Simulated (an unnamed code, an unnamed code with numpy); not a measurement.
# WS2 (Tungstenite): band edges, effective masses and transport, part 3 of 3

Wanted: the gap, valleys, effective masses and constant-relaxation-time transport of WS2 (Tungstenite).

unnamed code; DFT PBEsol+D4, scalar-relativistic, plane waves, PAW; PAW set soft_1.

So far. Step 5 (Bands over the whole zone): On this path the gap is indirect, 0.80 eV, with the valence top at T and the conduction bottom between Γ and S0. The least direct gap is 2.00 eV. Step 8 (Curvature at the band edges): The refined gap is 0.791 eV, 21 meV under the value on the ground-state mesh, which misses an extremum. Spin–orbit coupling is left out, and with these heavy atoms it can move the edges and change the masses.

## 9. Transport from the interpolated bands

Boltzmann transport with one relaxation time: doping only moves the chemical potential, and τ drops out of the Seebeck and Hall coefficients.

This step: DFT PBEsol+D4, scalar-relativistic, plane waves, PAW; PAW set soft_1 (unnamed code with numpy post-processing).

Numbers from this step:

```
hole density-of-states mass at 300 K     : 0.615 m_e, all valleys
electron density-of-states mass at 300 K : 1.69 m_e, all valleys; rough where light
gap used                                 : 0.7914 eV
```

Rigid bands, constant relaxation time; rows that the mesh does not resolve are left out; y agrees with x. Transport, by row, the first 40 of 48 rows:

| T (K) | doping (cm^-3, + holes) | mu - E_VBM (eV) | S x (uV/K) | S z (uV/K) | sigma/tau x (1/(Ω m s)) | sigma/tau z (1/(Ω m s)) | kappa_e/tau x (W/(m K s)) | kappa_e/tau z (W/(m K s)) | S² sigma/tau x (W/(m K² s)) | S² sigma/tau z (W/(m K² s)) | R_H, B along z (cm³/C) | Lorenz number (1e-8 V²/K²) | conductivity mass (m_e) | minority/majority carriers | mean S with tau ~ 1/DOS (uV/K) |
| --- | --- | --- | --- | --- | --- | --- | --- | --- | --- | --- | --- | --- | --- | --- | --- |
| 300 | -1.00e21 | 0.9894 | -51.9 | -53.8 | 4.15e19 | 5.90e19 | 2.88e14 | 4.15e14 | 1.12e11 | 1.71e11 | -0.00608 | 2.33 | 0.595 | 2.90e-19 | -24.5 |
| 300 | -3.00e20 | 0.8795 | -104.1 | -105.1 | 1.38e19 | 1.92e19 | 8.76e13 | 1.23e14 | 1.49e11 | 2.13e11 | -0.0207 | 2.13 | 0.542 | 6.80e-17 | -68.8 |
| 300 | -1.00e20 | 0.8226 | -175.8 | -176.8 | 4.75e18 | 6.60e18 | 2.80e13 | 3.92e13 | 1.47e11 | 2.06e11 | -0.0624 | 1.97 | 0.525 | 1.80e-15 | -133.5 |
| 300 | -3.00e19 | 0.7806 | -270 | -270.9 | 1.44e18 | 2.00e18 | 8.13e12 | 1.14e13 | 1.05e11 | 1.47e11 | -0.208 | 1.88 | 0.518 | 3.10e-14 | -223.5 |
| 300 | -1.00e19 | 0.749 | -361.7 | -362.6 | 4.84e17 | 6.70e17 | 2.68e12 | 3.74e12 | 6.33e10 | 8.81e10 | -0.624 | 1.85 | 0.516 | 3.20e-13 | -313.8 |
| 300 | -3.00e18 | 0.7167 | -464.4 | -465.3 | 1.45e17 | 2.01e17 | 8.01e11 | 1.12e12 | 3.13e10 | 4.36e10 | -2.08 | 1.84 | 0.516 | 3.70e-12 | -415.9 |
| 300 | -1.00e18 | 0.688 | -558.8 | -559.7 | 4.84e16 | 6.71e16 | 2.67e11 | 3.72e11 | 1.51e10 | 2.10e10 | -6.24 | 1.84 | 0.516 | 3.30e-11 | -510.1 |
| 300 | -1.00e17 | 0.6283 | -757 | -758 | 4.85e15 | 6.71e15 | 2.67e10 | 3.72e10 | 2.78e9 | 3.86e9 | -62.4 | 1.84 | 0.515 | 3.40e-9 | -708.3 |
| 300 | 1.00e17 | 0.1239 | 628.5 | 629.9 | 5.23e15 | 3.30e15 | 2.91e10 | 1.84e10 | 2.07e9 | 1.31e9 | 62.6 | 1.86 | 0.614 | 3.40e-9 | 580.6 |
| 300 | 1.00e18 | 0.0637 | 430.6 | 432.1 | 5.23e16 | 3.30e16 | 2.92e11 | 1.85e11 | 9.70e9 | 6.16e9 | 6.26 | 1.86 | 0.614 | 3.30e-11 | 383.2 |
| 300 | 3.00e18 | 0.0338 | 337.3 | 338.7 | 1.57e17 | 9.89e16 | 8.81e11 | 5.57e11 | 1.78e10 | 1.13e10 | 2.08 | 1.87 | 0.615 | 3.40e-12 | 290.8 |
| 300 | 1.00e19 | -0.0024 | 238.1 | 239.3 | 5.21e17 | 3.29e17 | 2.99e12 | 1.89e12 | 2.95e10 | 1.89e10 | 0.625 | 1.91 | 0.617 | 2.50e-13 | 194.4 |
| 300 | 3.00e19 | -0.0448 | 155.1 | 155.9 | 1.55e18 | 9.84e17 | 9.35e12 | 5.94e12 | 3.73e10 | 2.39e10 | 0.208 | 2.01 | 0.621 | 1.60e-14 | 117.5 |
| 300 | 1.00e20 | -0.1202 | 83 | 83.6 | 5.04e18 | 3.21e18 | 3.33e13 | 2.14e13 | 3.47e10 | 2.25e10 | 0.0626 | 2.21 | 0.636 | 2.70e-16 | 56 |
| 300 | 3.00e20 | -0.2506 | 42.2 | 43.5 | 1.44e19 | 9.32e18 | 1.02e14 | 6.61e13 | 2.56e10 | 1.76e10 | 0.0209 | 2.36 | 0.667 | 5.70e-19 | 24.9 |
| 300 | 1.00e21 | -0.5284 | 19.8 | 21.6 | 4.21e19 | 2.88e19 | 3.06e14 | 2.10e14 | 1.64e10 | 1.35e10 | 0.00632 | 2.42 | 0.748 | 3.70e-24 | 8.9 |
| 600 | -1.00e21 | 0.9744 | -101.8 | -103.7 | 3.98e19 | 5.71e19 | 5.25e14 | 7.34e14 | 4.12e11 | 6.13e11 | -0.00597 | 2.18 | 0.619 | 2.30e-10 | -53.2 |
| 600 | -3.00e20 | 0.853 | -176.1 | -178.2 | 1.30e19 | 1.84e19 | 1.55e14 | 2.19e14 | 4.04e11 | 5.83e11 | -0.0205 | 1.99 | 0.571 | 8.00e-9 | -125.5 |
| 600 | -1.00e20 | 0.7765 | -260.5 | -262.6 | 4.46e18 | 6.26e18 | 5.06e13 | 7.18e13 | 3.03e11 | 4.32e11 | -0.062 | 1.9 | 0.557 | 1.10e-7 | -207.9 |
| 600 | -3.00e19 | 0.707 | -360.5 | -362.5 | 1.35e18 | 1.90e18 | 1.50e13 | 2.13e13 | 1.76e11 | 2.49e11 | -0.207 | 1.86 | 0.552 | 1.30e-6 | -306.7 |
| 600 | -1.00e19 | 0.6481 | -454 | -456 | 4.52e17 | 6.33e17 | 5.01e12 | 7.10e12 | 9.31e10 | 1.32e11 | -0.621 | 1.86 | 0.55 | 1.30e-5 | -399.8 |
| 600 | -3.00e18 | 0.5851 | -557.1 | -559.2 | 1.36e17 | 1.90e17 | 1.54e12 | 2.15e12 | 4.21e10 | 5.95e10 | -2.07 | 1.89 | 0.549 | 1.40e-4 | -502.2 |
| 600 | -1.00e18 | 0.5281 | -649.3 | -652.7 | 4.54e16 | 6.35e16 | 6.20e11 | 7.86e11 | 1.91e10 | 2.70e10 | -6.17 | 2.19 | 0.549 | 0.0013 | -589 |
| 600 | -1.00e17 | 0.4146 | -658.8 | -754.9 | 5.64e15 | 7.45e15 | 1.03e12 | 7.36e11 | 2.45e9 | 4.24e9 | -38.8 | 24.8 | - | 0.1 | -300.3 |
| 600 | 1.00e17 | 0.2974 | 562.6 | 416.5 | 6.19e15 | 4.34e15 | 9.45e11 | 1.17e12 | 1.96e9 | 7.53e8 | 43.2 | 30.5 | - | 0.1 | 621 |
| 600 | 1.00e18 | 0.1834 | 519.5 | 518.7 | 5.09e16 | 3.25e16 | 6.67e11 | 5.12e11 | 1.37e10 | 8.73e9 | 6.23 | 2.29 | 0.631 | 0.0013 | 472.8 |
| 600 | 3.00e18 | 0.1257 | 427.1 | 428.5 | 1.52e17 | 9.70e16 | 1.72e12 | 1.14e12 | 2.78e10 | 1.78e10 | 2.09 | 1.9 | 0.632 | 1.40e-4 | 379.4 |
| 600 | 1.00e19 | 0.0599 | 325.2 | 326.8 | 5.06e17 | 3.23e17 | 5.66e12 | 3.67e12 | 5.35e10 | 3.45e10 | 0.626 | 1.87 | 0.633 | 1.20e-5 | 278.3 |
| 600 | 3.00e19 | -0.0068 | 235.1 | 236.6 | 1.51e18 | 9.65e17 | 1.72e13 | 1.12e13 | 8.34e10 | 5.40e10 | 0.209 | 1.91 | 0.637 | 1.10e-6 | 190.5 |
| 600 | 1.00e20 | -0.1019 | 145.4 | 147.2 | 4.94e18 | 3.17e18 | 5.98e13 | 3.90e13 | 1.04e11 | 6.87e10 | 0.0627 | 2.02 | 0.648 | 5.10e-8 | 106.7 |
| 600 | 3.00e20 | -0.2417 | 81.6 | 84 | 1.42e19 | 9.24e18 | 1.87e14 | 1.23e14 | 9.43e10 | 6.52e10 | 0.0209 | 2.2 | 0.675 | 1.10e-9 | 51.3 |
| 600 | 1.00e21 | -0.5226 | 40.8 | 42.8 | 4.18e19 | 2.87e19 | 6.10e14 | 4.09e14 | 6.95e10 | 5.25e10 | 0.00633 | 2.42 | 0.753 | 1.50e-12 | 16.2 |
| 900 | -1.00e21 | 0.9477 | -146.4 | -142.8 | 3.78e19 | 5.38e19 | 7.26e14 | 9.20e14 | 8.11e11 | 1.10e12 | -0.00583 | 2.04 | 0.653 | 3.30e-7 | -83.2 |
| 900 | -3.00e20 | 0.8088 | -229.8 | -229 | 1.22e19 | 1.72e19 | 2.18e14 | 2.86e14 | 6.42e11 | 9.03e11 | -0.0202 | 1.93 | 0.61 | 6.50e-6 | -167.4 |
| 900 | -1.00e20 | 0.7088 | -317.8 | -317.6 | 4.15e18 | 5.86e18 | 7.28e13 | 9.58e13 | 4.19e11 | 5.91e11 | -0.061 | 1.89 | 0.597 | 7.10e-5 | -255 |
| 900 | -3.00e19 | 0.6102 | -417.9 | -418.6 | 1.26e18 | 1.77e18 | 2.36e13 | 2.99e13 | 2.20e11 | 3.11e11 | -0.203 | 2 | 0.592 | 8.40e-4 | -352 |
| 900 | -1.00e19 | 0.5239 | -501 | -507.3 | 4.26e17 | 5.98e17 | 1.31e13 | 1.34e13 | 1.07e11 | 1.54e11 | -0.59 | 3.04 | 0.587 | 0.0076 | -410.5 |
| 900 | -3.00e18 | 0.4354 | -505.2 | -560 | 1.48e17 | 1.99e17 | 1.93e13 | 1.46e13 | 3.77e10 | 6.25e10 | -1.43 | 12 | - | 0.074 | -251.3 |
| 900 | -1.00e18 | 0.3763 | -302.3 | -473.7 | 8.90e16 | 1.06e17 | 2.95e13 | 2.31e13 | 8.13e9 | 2.38e10 | -1.07 | 32.1 | - | 0.34 | 105.1 |
| 900 | -1.00e17 | 0.3388 | -47.6 | -293.2 | 8.03e16 | 8.18e16 | 3.23e13 | 2.90e13 | 1.82e8 | 7.03e9 | 0.41 | 42.9 | - | 0.89 | 299.2 |

Mean of the diagonal. Table of Seebeck coefficient by p-type doping:

| p-type doping (cm^-3) | 300 K (μV/K) | 600 K (μV/K) | 900 K (μV/K) |
| --- | --- | --- | --- |
| 1.0e17 | 629 | 514 | -67.8 |
| 1.0e18 | 431 | 519 | 175 |
| 3.0e18 | 338 | 428 | 371 |
| 1.0e19 | 238 | 326 | 367 |
| 3.0e19 | 155 | 236 | 286 |
| 1.0e20 | 83.2 | 146 | 191 |
| 3.0e20 | 42.6 | 82.4 | 117 |
| 1.0e21 | 20.4 | 41.4 | 65.2 |

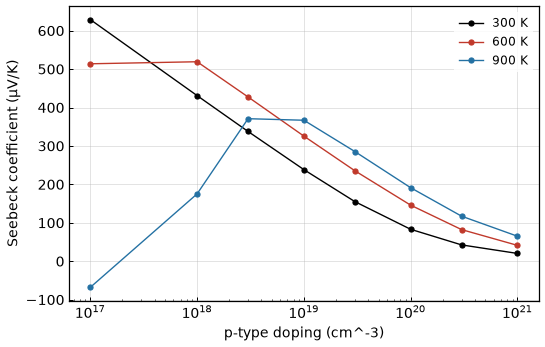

Seebeck coefficient, plotted against p-type doping.

The density of states has structure finer than the step of the table below, so its rows give means over 0.25 eV, whole bins alone (the curve runs from -1.5 to 2.28 eV). Peaks (eV: height): 2.000: 4.59, 2.200: 4.68.

Density of states against energy, zero at the valence-band maximum; means over each step:

```csv
energy (eV),density of states (states/eV/cell)
-1.25,1.38
-1.00,0.796
-0.75,0.330
-0.50,0.155
-0.25,0.0941
0.00,0.0201
0.25,0
0.50,0
0.75,0.0494
1.00,0.442
1.25,1.08
1.50,1.83
1.75,2.26
2.00,3.93
```

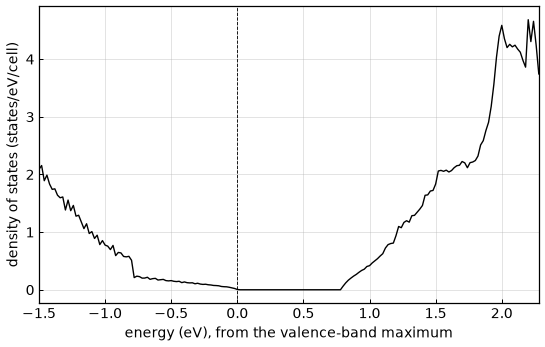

Density of states against energy.

The hot, lightly doped rows show conduction by both carriers. Its onset is set by the gap, which a semilocal level does not get right.

Settings: bands on 18×18×18 points, 3234 star functions (5 a point), sums on 120×120×120; no shift of the gap.

The thermal density-of-states mass of electrons, 1.7 mₑ, agrees with 1.7 mₑ from the curvature and the valley count.

## 10. Results

```
gap                                                      : 0.791 eV, indirect
valence-band maximum                                     : T
conduction-band minimum                                  : k = (0, 0.18, -0.18)
electron masses (mₑ)                                     : 0.392, 0.555, 0.58
electron valleys                                         : 6
hole masses (mₑ)                                         : 0.522, 0.522, 0.832
Seebeck coefficient at 300 K, n-type 1e19 cm⁻³ (x, y, z) : -362, -362, -363 µV/K
Seebeck coefficient at 300 K, p-type 1e19 cm⁻³ (x, y, z) : 238, 238, 239 µV/K
```

**Reading.** WS2 (Tungstenite) has an indirect gap of 0.79 eV at this level, from T to k = (0, 0.18, -0.18), with conductivity masses of 0.49 mₑ (from the curvature) for electrons and 0.60 mₑ for holes. At 1e20 cm⁻³ and 300 K the power factor over τ is larger for electrons, by a factor of 5.4; equal relaxation times are assumed, which favours heavy bands. At low doping and high temperature, carriers excited across this gap cut the Seebeck coefficient and raise the Lorenz number. Between 1e17 and 1e18 cm⁻³ the Seebeck coefficient of holes falls by 198 µV/K, the (k/e) ln 10 = 198 µV/K a decade of a non-degenerate gas. The Lorenz number goes from 1.86 there (1.86 for one parabolic band at constant τ) to 2.42 at 1e21 cm⁻³, near the degenerate limit of 2.44, in 1e-8 V²/K². Semilocal functionals usually give gaps that are too small, and light masses that are too light along with them. Spin–orbit coupling is left out, which can shift and split bands of the heavier elements. The PAW files were made for PBE, whichever functional acts on the valence electrons.

Wall times in the study that this comes from, which may hold more runs than are used here (unnamed code, PBEsol+D4, WS2, 3 atoms, cutoff 420 eV), all on 4 threads of Arm Neoverse V1, shared host:

| run | k-mesh | dense mesh | runs | wall time |
| --- | --- | --- | --- | --- |
| SCF | 6×6×6 | – | 1 | 1 s |
| cell relaxation | 12×12×12 | – | 2 | 14 to 37 s each |
| SCF, dense-mesh levels and bands, from a saved state | 12×12×12 | 18×18×18 | 1 | 16 s |
| SCF and states at listed k-points, from a saved state | 12×12×12 | – | 3 | 5.2 to 7.8 s each |

Each time is that of one step. Some steps read the files of earlier runs, which need not all be listed here.

[Launcher and loader lines and one remark on files are left out of these logs.]

[Logs are printed without paths, hosts, clocks, repeated set-up lines and the standing remarks that a program may print on its own settings, such as how far it seeks lower states.]

[Hosts, paths, dates, database ids (printed as entryN), source tags and the programs' standing remarks are cut or masked in the printed files.]
